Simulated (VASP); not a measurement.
# MgI$_{2}$: single-point calculation at one volume of an equation of state

The run: single-point calculation at one volume of an equation of state of MgI$_{2}$ (3 atoms in the cell). Method and program: Kohn-Sham DFT of a periodic cell, LDA, VASP PAW LDA potentials, recommended, no spin polarisation (VASP 6.6.1).

The structure derives from an entry of the Crystallography Open Database.

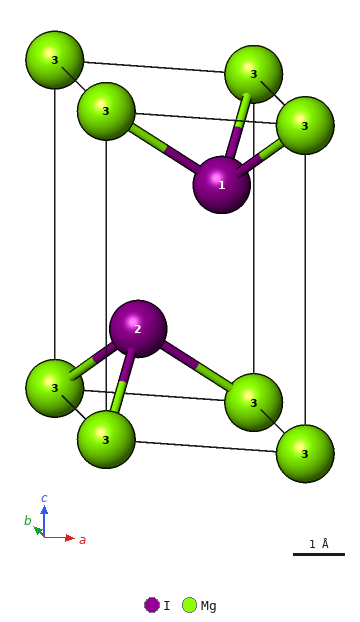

Fig. 1: The structure (ball-and-stick view of the cell of the calculation, seen slightly off an axis; atoms are numbered from 1 in the order of the input). An atom can appear more than once, as a periodic image.

Key numbers:

| quantity | value |
| --- | --- |
| outcome | converged |
| space group (tolerance 0.01 Å) | P-3m1 (164) |
| electrons treated | 16 |
| free energy | −9.0926 eV |
| gap on the k-point mesh | 3.33 eV |
| pressure | −0.71 GPa |
| largest force (length of the vector) | 0.095 eV/Å |
| hardware | 1 thread of Intel Xeon (Sapphire Rapids), 360 GiB of memory available, shared host |
| wall time | 26 s |
| peak memory | 0.19 GiB |

INCAR:
```
SYSTEM = MgI2
PREC     = Accurate       ! precision mode
ENCUT    = 520            ! plane-wave cutoff, eV
EDIFF    = 1E-6           ! SCF threshold, eV
ISMEAR   = 0              ! smearing method
SIGMA    = 0.02           ! smearing width, eV
LREAL    = .FALSE.        ! projectors in reciprocal space
LASPH    = .TRUE.         ! aspherical terms in the spheres
NELM     = 60             ! most SCF steps
ALGO     = Normal         ! electronic algorithm
ISIF     = 2              ! what is computed and relaxed
LWAVE    = .FALSE.        ! write WAVECAR
LCHARG   = .FALSE.        ! write CHGCAR
GGA      = CA             ! functional
```

KPOINTS:
```
Automatic mesh
0
G
  8 8 4
  0 0 0
```

POSCAR:
```
MgI2                                    
1.0
    4.0994516153     -0.0000000000      0.0000000000
   -2.0497258076      3.5502292404     -0.0000000000
    0.0000000000      0.0000000000      6.7410586313
  I               Mg            
     2     1
Direct
     0.6666666667000030    0.3333333332999970    0.7526200420669857
     0.3333333332999970    0.6666666667000030    0.2473799579330143
     0.0000000000000000    0.0000000000000000    0.0000000000000000
```

Launched with:
```bash
cat potpaw_LDA.64/I/POTCAR potpaw_LDA.64/Mg/POTCAR > POTCAR
mpirun -np 1 vasp_std > vasp.out
```

OSZICAR:
```
N       E                     dE             d eps       ncg     rms          rms(c)
DAV:   1     0.802191227659E+02    0.80219E+02   -0.59838E+03   840   0.106E+03
DAV:   2    -0.294440014631E+01   -0.83164E+02   -0.76697E+02  1212   0.151E+02
DAV:   3    -0.914041402305E+01   -0.61960E+01   -0.61566E+01  1056   0.499E+01
DAV:   4    -0.925567895890E+01   -0.11526E+00   -0.11523E+00  1060   0.840E+00
DAV:   5    -0.925817262056E+01   -0.24937E-02   -0.24936E-02  1052   0.127E+00    0.431E+00
DAV:   6    -0.912901902275E+01    0.12915E+00   -0.13247E-01   916   0.197E+00    0.287E+00
DAV:   7    -0.909552562690E+01    0.33493E-01   -0.11855E-01   956   0.186E+00    0.554E-01
DAV:   8    -0.909271070510E+01    0.28149E-02   -0.10056E-02   944   0.600E-01    0.219E-01
DAV:   9    -0.909265363417E+01    0.57071E-04   -0.66103E-04  1060   0.170E-01    0.927E-02
DAV:  10    -0.909264511408E+01    0.85201E-05   -0.31657E-05  1000   0.437E-02    0.403E-02
DAV:  11    -0.909264387919E+01    0.12349E-05   -0.44140E-06  1044   0.148E-02    0.260E-02
DAV:  12    -0.909264368506E+01    0.19413E-06   -0.38981E-07   628   0.457E-03
   1 F= -.90926437E+01 E0= -.90926437E+01  d E =-.611451E-23
```

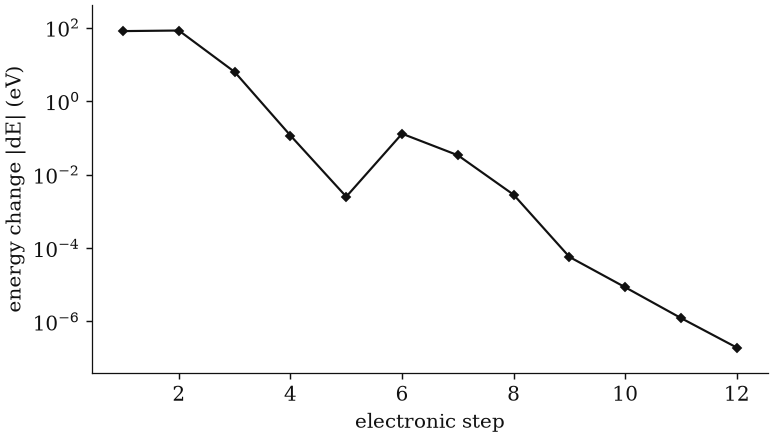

Fig. 2: Convergence of the self-consistent field: energy change |dE| against the electronic step. It takes 12 electronic steps. The density is held fixed in the first few steps, and dE rises again when its update begins.

Parts of OUTCAR:
```
SYSTEM = MgI2
   PREC = Accurate
   ENCUT = 520
   EDIFF = 1E-6
   ISMEAR = 0
   LREAL = .FALSE.
   LASPH = .TRUE.
   NELM = 60
   ISIF = 2
   GGA = CA

 ion  position               nearest neighbor table
   1  0.667  0.333  0.753-   3 2.90   3 2.90   3 2.90
   2  0.333  0.667  0.247-   3 2.90   3 2.90   3 2.90
   3  0.000  0.000  0.000-   1 2.90   2 2.90   2 2.90   1 2.90   1 2.90   2 2.90

  LATTYP: Found a hexagonal cell.
 ALAT       =     4.0994516153
 C/A-ratio  =     1.6443805816

  Lattice vectors:

 A1 = (   4.0994516153,   0.0000000000,   0.0000000000)
 A2 = (  -2.0497258076,   3.5502292404,   0.0000000000)
 A3 = (   0.0000000000,   0.0000000000,   6.7410586313)

Analysis of symmetry for initial positions (statically):
=====================================================================
 Subroutine PRICEL returns:
 Original cell was already a primitive cell.

 Routine SETGRP: Setting up the symmetry group for a
 hexagonal supercell.

 Subroutine GETGRP returns: Found 12 space group operations
 (whereof 12 operations were pure point group operations)
 out of a pool of 24 trial point group operations.

The static configuration has the point symmetry D_3d.

Analysis of symmetry for dynamics (positions and initial velocities):
=====================================================================
 Subroutine PRICEL returns:
 Original cell was already a primitive cell.

 Routine SETGRP: Setting up the symmetry group for a
 hexagonal supercell.

 Subroutine GETGRP returns: Found 12 space group operations
 (whereof 12 operations were pure point group operations)
 out of a pool of 24 trial point group operations.

The dynamic configuration has the point symmetry D_3d.

 Subroutine INISYM returns: Found 12 space group operations
 (whereof 12 operations are pure point group operations),
 and found     1 'primitive' translations

----------------------------------------------------------------------------------------

                                     Primitive cell

  volume of cell :      98.1093

  direct lattice vectors                    reciprocal lattice vectors
     4.099451615  0.000000000  0.000000000     0.243935066  0.140835976  0.000000000
    -2.049725808  3.550229240  0.000000000     0.000000000  0.281671952  0.000000000
     0.000000000  0.000000000  6.741058631     0.000000000  0.000000000  0.148344652

  length of vectors
     4.099451615  4.099451615  6.741058631     0.281671952  0.281671952  0.148344652

  position of ions in fractional coordinates (direct lattice)
     0.666666667  0.333333333  0.752620042
     0.333333333  0.666666667  0.247379958
     0.000000000  0.000000000  0.000000000

  ion indices of the primitive-cell ions
   primitive index   ion index
                 1           1
                 2           2
                 3           3

----------------------------------------------------------------------------------------

 KPOINTS: Automatic mesh

Automatic generation of k-mesh.
 Grid dimensions read from file:
 generate k-points for:    8    8    4

 Generating k-lattice:

  Cartesian coordinates                     Fractional coordinates (reciprocal lattice)
     0.030491883  0.017604497  0.000000000     0.125000000  0.000000000  0.000000000
     0.000000000  0.035208994  0.000000000     0.000000000  0.125000000  0.000000000
     0.000000000  0.000000000  0.037086163     0.000000000  0.000000000  0.250000000

  Length of vectors
     0.035208994  0.035208994  0.037086163

  Shift w.r.t. Gamma in fractional coordinates (k-lattice)
     0.000000000  0.000000000  0.000000000

 Subroutine IBZKPT returns following result:
 ===========================================

 Found     35 irreducible k-points:

 Following reciprocal coordinates:
            Coordinates               Weight
  0.000000  0.000000  0.000000      1.000000
  0.125000 -0.000000  0.000000      6.000000
  0.250000 -0.000000  0.000000      6.000000
  0.375000  0.000000  0.000000      6.000000
  0.500000 -0.000000  0.000000      3.000000
  0.125000  0.125000  0.000000      6.000000
  0.250000  0.125000  0.000000     12.000000
  0.375000  0.125000  0.000000     12.000000
  0.250000  0.250000  0.000000      6.000000
  0.375000  0.250000  0.000000      6.000000
  0.000000  0.000000  0.250000      2.000000
  0.125000 -0.000000  0.250000      6.000000
  0.000000  0.125000  0.250000      6.000000
  0.250000 -0.000000  0.250000      6.000000
  0.000000  0.250000  0.250000      6.000000
  0.375000  0.000000  0.250000      6.000000
  0.000000  0.375000  0.250000      6.000000
  0.500000 -0.000000  0.250000      6.000000
  0.125000  0.125000  0.250000     12.000000
  0.250000  0.125000  0.250000     12.000000
 -0.125000  0.375000  0.250000     12.000000
  0.375000  0.125000  0.250000     12.000000
 -0.125000  0.500000  0.250000     12.000000
  0.250000  0.250000  0.250000     12.000000
 [... further k-points ...]
   k-points           NKPTS =     35   k-points in BZ     NKDIM =     35   number of bands    NBANDS=     12
   number of dos      NEDOS =    301   number of ions     NIONS =      3
   total plane-waves  NPLWV =  45000
   dimension x,y,z NGX =    30 NGY =   30 NGZ =   50
   dimension x,y,z NGXF=    60 NGYF=   60 NGZF=  100
   ions per type =               2   1
   NGX,Y,Z   is equivalent  to a cutoff of  12.17, 12.17, 12.33 a.u.
   NGXF,Y,Z  is equivalent  to a cutoff of  24.33, 24.33, 24.66 a.u.
 SYSTEM =  MgI2
   PREC   = accura    normal or accurate (medium, high low for compatibility)
   ISTART =      0    job   : 0-new  1-cont  2-samecut
   ICHARG =      2    charge: 1-file 2-atom 10-const
   ISPIN  =      1    spin polarized calculation?
   LNONCOLLINEAR =      F non collinear calculations
   LSORBIT =      F    spin-orbit coupling
   LASPH  =      T    aspherical Exc in radial PAW
   ENCUT  =  520.0 eV  38.22 Ry    6.18 a.u.   7.62  7.62 12.53*2*pi/ulx,y,z
   NELM   =     60;   NELMIN=  2; NELMDL= -5     # of ELM steps
   EDIFF  = 0.1E-05   stopping-criterion for ELM
   LREAL  =      F    real-space projection
   EDIFFG = 0.1E-04   stopping-criterion for IOM
   NSW    =      0    number of steps for IOM
   IBRION =     -1    ionic relax: 0-MD 1-quasi-New 2-CG
   NFREE  =      0    steps in history (QN), initial steepest desc. (CG)
   ISIF   =      2    stress and relaxation
   ISYM   =      2    0-nonsym 1-usesym 2-fastsym
   POTIM  = 0.5000    time-step for ionic-motion
   TEBEG  =    0.0;   TEEND  =   0.0 temperature during run
   PSTRESS=    0.0 pullay stress
   NELECT =      16.0000    total number of electrons
   NUPDOWN=      -1.0000    fix difference up-down
   EMIN   =  10.00;   EMAX   =-10.00  energy-range for DOS
   EFERMI =   0.00;   METHOD = LEGACY
   ISMEAR =     0;   SIGMA  =   0.02  broadening in eV -4-tet -1-fermi 0-gaus
   EFERMI_NEDOS =   21; number of points for ismear=-14 and -15
   IALGO  =     38    algorithm
   IMIX   =      4    mixing-type and parameters
     AMIX     =   0.40;   BMIX     =  1.00
     AMIX_MAG =   1.60;   BMIX_MAG =  1.00
  volume/ion in A,a.u.               =      32.70       220.69
  Fermi-wavevector in a.u.,A,eV,Ry     =   0.894427  1.690221 10.884648  0.799999
  Thomas-Fermi vector in A             =   2.016630
   LORBIT       =      0    0 simple, 1 ext, 2 COOP (PROOUT), +10 PAW based schemes
   GGA     = CA    functional components
   LHFCALC =     F    Hartree Fock is set to
   AEXX    =    0.0000 exact exchange contribution
   IVDW    =     0    specifies the selected vdW correction
   LEPSILON=     F    determine dielectric tensor
   LRPA    =     F    only Hartree local field effects (RPA)
 non-spin polarized calculation
 Gauss-broadening in eV      SIGMA  =   0.02
  energy-cutoff  :      520.00
  volume of cell :       98.11
 maximum number of plane-waves:      2671
   NGX = 15   NGY = 15   NGZ = 25

 number of electron      15.9999999 magnetization

 Free energy of the ion-electron system (eV)
  ---------------------------------------------------
  ext. energy  EPLUGINS =         0.00000000
  ---------------------------------------------------
  free energy    TOTEN  =        -9.09264369 eV

  energy without entropy =       -9.09264369  energy(sigma->0) =       -9.09264369

 E-fermi :   2.7495     XC(G=0):  -8.7479     alpha+bet : -9.0292

 val. band max:        2.6176726448   @ k =   0.0000   0.0000   0.0000
 cond. band min:       5.9468146552   @ k =   0.5000  -0.0000   0.2500
 fundamental gap:      3.3291420103
 Fermi energy:         2.7494631039

 k-point     1 :       0.0000    0.0000    0.0000
  band No.  band energies     occupation
      1      -9.7147      2.00000
      2      -8.9281      2.00000
      3      -1.2418      2.00000
      4       2.1146      2.00000
      5       2.1146      2.00000
      6       2.5316      2.00000
      7       2.5316      2.00000
      8       2.6177      2.00000
      9       6.1478      0.00000
     10       7.2089      0.00000
     11       9.2407      0.00000
     12       9.2407      0.00000

 k-point     2 :       0.1250   -0.0000    0.0000
  band No.  band energies     occupation
      1      -9.6262      2.00000
      2      -8.8816      2.00000
      3      -1.1158      2.00000
      4       1.4395      2.00000
      5       1.9035      2.00000
      6       1.9210      2.00000
      7       2.5064      2.00000
      8       2.5530      2.00000
      9       6.8228      0.00000
     10       7.7873      0.00000
     11       8.6232      0.00000
     12       9.4805      0.00000

 k-point     3 :       0.2500   -0.0000    0.0000
  band No.  band energies     occupation
      1      -9.3888      2.00000
      2      -8.7738      2.00000
      3      -0.7989      2.00000
      4       0.2532      2.00000
      5       0.9133      2.00000
      6       1.5247      2.00000
      7       2.3208      2.00000
      8       2.3601      2.00000
      9       6.9874      0.00000
     10       7.9027      0.00000
     11       8.7530      0.00000
     12       9.6785      0.00000

 k-point     4 :       0.3750    0.0000    0.0000
  band No.  band energies     occupation
      1      -9.0935      2.00000
      2      -8.6919      2.00000
      3      -0.9195      2.00000
      4      -0.2483      2.00000
      5       0.3275      2.00000
      6       1.2263      2.00000
      7       1.8854      2.00000
      8       2.1870      2.00000
      9       6.3399      0.00000
     10       7.8397      0.00000
     11       8.0797      0.00000
     12       9.4854      0.00000

 k-point     5 :       0.5000   -0.0000    0.0000
  band No.  band energies     occupation
      1      -8.9267      2.00000
      2      -8.6915      2.00000
      3      -1.2212      2.00000
      4      -0.3919      2.00000
      5       0.5014      2.00000
      6       1.1167      2.00000
      7       1.5373      2.00000
      8       2.1144      2.00000
      9       6.0900      0.00000
     10       7.7369      0.00000
     11       7.8328      0.00000
     12       9.3858      0.00000

 [... the levels of 18 k-points are left out ...]

 k-point    24 :       0.2500    0.2500    0.2500
  band No.  band energies     occupation
      1      -8.9175      2.00000
      2      -8.7045      2.00000
      3      -0.8792      2.00000
      4      -0.3810      2.00000
      5       0.3274      2.00000
      6       0.8470      2.00000
      7       1.2703      2.00000
      8       1.9953      2.00000
      9       6.8687      0.00000
     10       8.3056      0.00000
     11       9.2618      0.00000
     12       9.5786      0.00000

 [... further k-points ...]

------------------------ aborting loop because EDIFF is reached ----------------------------------------

  FORCE on cell =-STRESS in cart. coord.  units (eV):
  Direction    XX          YY          ZZ          XY          YZ          ZX
  --------------------------------------------------------------------------------------
  -------------------------------------------------------------------------------------
  Total       -0.4341369     -0.4341369     -0.4314566     -0.0000000      0.0000000      0.0000000
  in kB       -7.0896863     -7.0896863     -7.0459151     -0.0000000      0.0000000      0.0000000
  external PRESSURE =      -7.0750959 kB  Pullay stress =       0.0000000 kB

 VOLUME and BASIS-vectors are now :
 -----------------------------------------------------------------------------
  energy-cutoff  :      520.00
  volume of cell :       98.11
      direct lattice vectors                 reciprocal lattice vectors
     4.099451615  0.000000000  0.000000000     0.243935066  0.140835976  0.000000000
    -2.049725808  3.550229240  0.000000000     0.000000000  0.281671952  0.000000000
     0.000000000  0.000000000  6.741058631     0.000000000  0.000000000  0.148344652

 POSITION                                       TOTAL-FORCE (eV/Angst)
 -----------------------------------------------------------------------------------
      2.04973      1.18341      5.07346        -0.000000      0.000000      0.095247
     -0.00000      2.36682      1.66760         0.000000     -0.000000     -0.095247
      0.00000      0.00000      0.00000         0.000000      0.000000      0.000000
 -----------------------------------------------------------------------------------
    total drift:                                0.000000     -0.000000     -0.000000

  FREE ENERGIE OF THE ION-ELECTRON SYSTEM (eV)
  ---------------------------------------------------
  free  energy   TOTEN  =        -9.0926436851 eV

  energy  without entropy=       -9.0926436851  energy(sigma->0) =       -9.09264369
```

CONTCAR:
```
MgI2
   1.00000000000000
     4.0994516152999996    0.0000000000000000    0.0000000000000000
    -2.0497258075999998    3.5502292404000002    0.0000000000000000
     0.0000000000000000    0.0000000000000000    6.7410586312999996
  I               Mg
     2     1
Direct
     0.6666666667000030    0.3333333332999970    0.7526200420669866
     0.3333333332999970    0.6666666667000030    0.2473799579330134
     0.0000000000000000    0.0000000000000000    0.0000000000000000

  0.00000000E+00  0.00000000E+00  0.00000000E+00
  0.00000000E+00  0.00000000E+00  0.00000000E+00
  0.00000000E+00  0.00000000E+00  0.00000000E+00
```

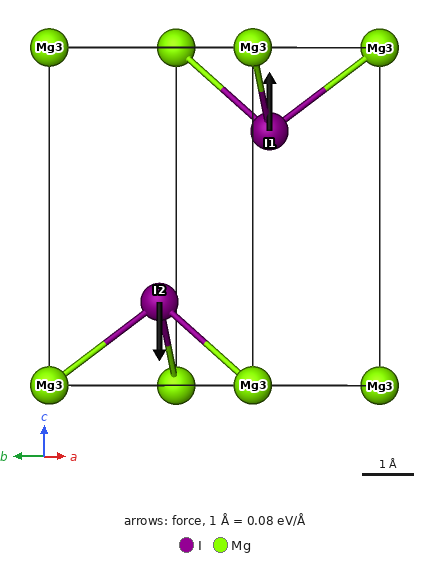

Fig. 3: Forces on the atoms as black arrows (ball-and-stick view of the cell of the calculation, seen at an oblique angle; atoms are numbered from 1 in the order of the input). The largest act on I1, I2 (0.10 eV/Å). The geometry is not a stationary point of this energy.
